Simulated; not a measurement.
**λ, α²F and ρ(T) of ScGa3 (Pm-3m)**

Aim: how strongly do electrons couple to phonons in ScGa3 (Pm-3m), and what resistivity does that give?

Calculated with an electronic-structure code; DFT PBEsol, scalar-relativistic, plane waves, PAW.

Experimental background.

For ScGa3 (Ga-flux-grown single crystal, annealed), “Type-I superconductivity in ScGa3 and LuGa3 single crystals” (2012, arxiv:1205.6836) gives, by specific heat, linear fit of Cp/T vs T^2: Sommerfeld coefficient γ (normal-state electronic specific heat coefficient (H = 240 Oe), per …) 7.03 ± 0.08 mJ/(mol K²).

Report form: the programs' logs are mostly left out.

## Step 1: The structure

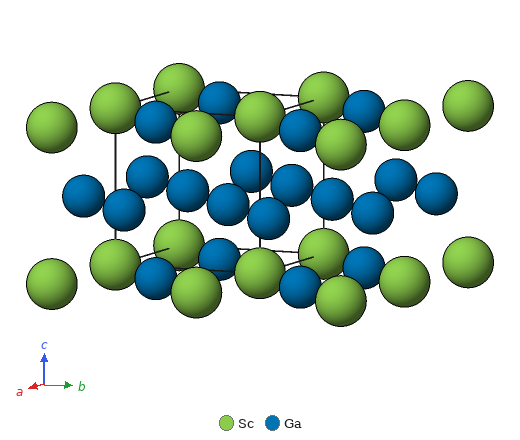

Start, viewed slightly off an axis; scandium green, gallium blue. 2×2×1 cells are drawn. Some periodic images of atoms are drawn too.

## Step 2: Quick single point

A single point on a coarse mesh shows the starting pressure, whether the crystal is a metal and what a step costs.

The input, input.yaml:

```yaml
crystal:
  lattice:
    - [4.095, 0.0, 0.0]
    - [0.0, 4.095, 0.0]
    - [0.0, 0.0, 4.095]
  atoms:
    - { symbol: Sc, position: [0.0, 0.0, 0.0] }
    - { symbol: Ga, position: [0.0, 0.5, 0.5] }
    - { symbol: Ga, position: [0.5, 0.0, 0.5] }
    - { symbol: Ga, position: [0.5, 0.5, 0.0] }
kpoints:
  mp_grid: { grid: [4, 4, 4] }
hamiltonian:
  xc: pbesol
scf:
  occupations: { method: gaussian, width: 0.1 }
output:
  forces: true
  stress: true
  eigenvalues: true
```

The run is started by

```sh
dft run input.yaml --threads 16 --pin off --max-ram 122880MiB --backend cuda --events-out ev --progress --plain --runs-dir out
```

The job ended after 1.3 s (1 × NVIDIA GB200 with 16 threads of Arm Neoverse V2, shared host; peak memory 1.1 GiB).

This step gave:

* pressure: -1.478 GPa
* volume per atom: 17.17 Å³/atom
* metallic on mesh: yes
* gap on the k-mesh: 0 eV

The start is at -1.5 GPa on this mesh and has no gap.

## Step 3: Relaxation

The structure is brought to rest under this functional.

Edit input.yaml of step 2 so:

```diff
@@ -11,3 +11,3 @@
 kpoints:
-  mp_grid: { grid: [4, 4, 4] }
+  mp_grid: { grid: [8, 8, 8] }
 hamiltonian:
@@ -20 +20,6 @@
   eigenvalues: true
+relax:
+  adjacent_minimum: "off"
+  f_tol: 0.005
+  max_steps: 80
+  cell: { stress_tol: 0.05 }
```

The job ended after 2.9 s (1 × NVIDIA GB200 with 16 threads; peak memory 1 GiB; 6.6 s of CPU time).

Relaxation path:

```csv
step,energy less that of the first step (eV),largest force component (eV/Å),pressure (GPa),volume (Å³)
1,0.0000,0.0000,-2.44,68.67
2,-0.0128,0.0000,1.39,65.45
3,-0.0172,0.0000,-0.05,66.58
4,-0.0172,0.0000,0.00,66.54
5*,-0.0166,0.0000,0.00,66.54
```

Relaxation steps marked * repeat the geometry before them on a plane-wave basis chosen anew for their cell, so energy and pressure can jump there.

The run keeps the 48 symmetry operations that it works with, so distortions that break them were not tested.

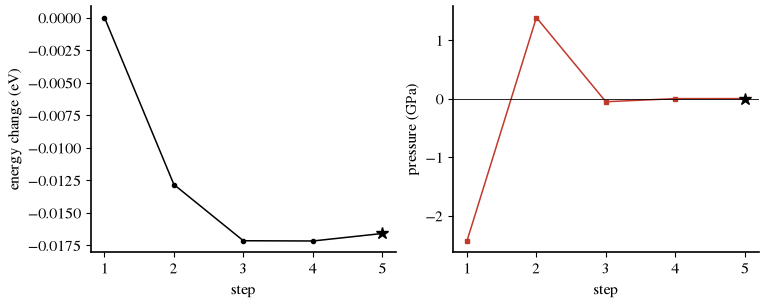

Energy and pressure along the relaxation. Stars mark steps on a basis chosen anew.

```csv
"conventional cell, symmetrised",before,after,change
a (Å),4.095,4.052,-1.0 %
b (Å),4.095,4.052,-1.0 %
c (Å),4.095,4.052,-1.0 %
volume (Å³/atom),17.17,16.63,-3.1 %
```

The relaxed structure:

```xyz
4
Lattice="4.0522 0.0000 0.0000 0.0000 4.0522 0.0000 0.0000 0.0000 4.0522" Properties=species:S:1:pos:R:3 pbc="T T T"
Sc    0.0000    0.0000    0.0000
Ga    0.0000    2.0261    2.0261
Ga    2.0261    0.0000    2.0261
Ga    2.0261    2.0261    0.0000
```

Numbers from this step:

```
pressure        : -7.74e-4 GPa
volume per atom : 16.63 Å³/atom
```

The largest force is now zero by symmetry and the largest stress component 7.7e-4 GPa, small enough for phonons.

## Step 4: Electron–phonon run: q 3×3×3, k 9×9×9, scattering 12×12×12

Phonons, couplings and the Boltzmann equation in one run.

The input, input.yaml:

```yaml
crystal:
  lattice:
    - [4.0522007287, 0.0, 0.0]
    - [0.0, 4.0522007287, 0.0]
    - [0.0, 0.0, 4.0522007287]
  atoms:
    - { symbol: Sc, position: [0.0, 0.0, 0.0] }
    - { symbol: Ga, position: [0.0, 0.5, 0.5] }
    - { symbol: Ga, position: [0.5, 0.0, 0.5] }
    - { symbol: Ga, position: [0.5, 0.5, 0.0] }
kpoints:
  mp_grid: { grid: [9, 9, 9] }
hamiltonian:
  xc: pbesol
scf:
  occupations: { method: methfessel_paxton, width: 0.2 }
output:
  eigenvalues: true
phonons:
  method: dfpt
  qmesh: [3, 3, 3]
  temperatures: { t_max: 1000, t_step: 50 }
  qpath:
    path:
      - [[0.0, 0.0, 0.0], [0.0, 0.5, 0.0], [0.5, 0.5, 0.0], [0.0, 0.0, 0.0], [0.5, 0.5, 0.5], [0.0, 0.5, 0.0]]
      - [[0.5, 0.5, 0.5], [0.5, 0.5, 0.0]]
    npoints: 6
  electrical_resistivity:
    mesh: [12, 12, 12]
    temperatures: [20.0, 50.0, 80.0, 100.0, 150.0, 200.0, 273.0, 300.0, 400.0, 500.0, 600.0, 800.0]
  superconductivity: { mesh: [12, 12, 12] }
```

Run time: 28 s. Hardware: 1 × NVIDIA GB200 with 16 threads; peak memory 5.9 GiB.

This step gave:

```yaml
zero_point_energy: 0.1137 eV/cell
share_of_imaginary_modes_in_the_plain_interpolation_between_solved_wavevectors: 0
highest_frequency_solved_or_plainly_interpolated: 257.9 cm⁻¹
debye_temperature_second_moment: 302 K
resistivity_at_300_k: 10.78 μΩ cm
coupling_constant_lambda: 0.4466
density_of_states_at_the_fermi_level: 0.7888 states/eV a spin and cell
log_mean_phonon_energy_omega_log: 16.93 meV
transport_coupling_constant_lambda_tr: 0.4486, 0.4486, 0.4486 (xx, yy, zz)
drude_plasma_energy: 6.913, 6.913, 6.913 eV (xx, yy, zz)
resistivity_times_mean_free_path: 9.609, 9.609, 9.609 × 10⁻¹⁶ Ω m² (xx, yy, zz)
second_moment_phonon_energy_omega: 20.17 meV
```

Resistivity, by row:

```
T (K)  ρ_xx (μΩ cm)     ρ_yy     ρ_zz  ρ by Ziman's lowest order, mean  ρ by relaxation times, mean  within 2 % of the coarser mesh
   20       0.02078  0.02078  0.02078                          0.03398                       0.0235                              no
   50         0.507    0.507    0.507                           0.6291                       0.5125                              no
   80         1.592    1.592    1.592                            1.758                        1.587                              no
  100         2.446    2.446    2.446                            2.601                        2.438                              no
  150         4.627    4.627    4.627                            4.733                        4.625                              no
  200         6.735    6.735    6.735                            6.811                        6.743                              no
  273         9.703    9.703    9.703                            9.763                        9.724                              no
  300         10.78    10.78    10.78                            10.84                        10.81                              no
  400         14.73    14.73    14.73                            14.79                        14.77                              no
  500         18.63    18.63    18.63                            18.71                        18.69                              no
  600         22.52    22.52    22.52                            22.61                        22.58                              no
  800         30.21    30.21    30.21                            30.35                        30.29                              no
```

By its own test the run is not converged in the mesh. λ = 0.447 and 10.8 μΩ cm at 300 K. The run's own test puts 31 % between its two finest meshes on the component of the resistivity at 300 K that moves most, so it is not converged. By the run's own test λ moves by 16 % between its two finest scattering meshes.

(Continued in part 2 of 2.)

[Logs are printed without paths, hosts, clocks, repeated set-up lines and the standing remarks that a program may print on its own settings, such as how far it seeks lower states.]

[Hosts, paths, dates, database ids (printed as entryN), source tags and the programs' standing remarks are cut or masked in the printed files.]
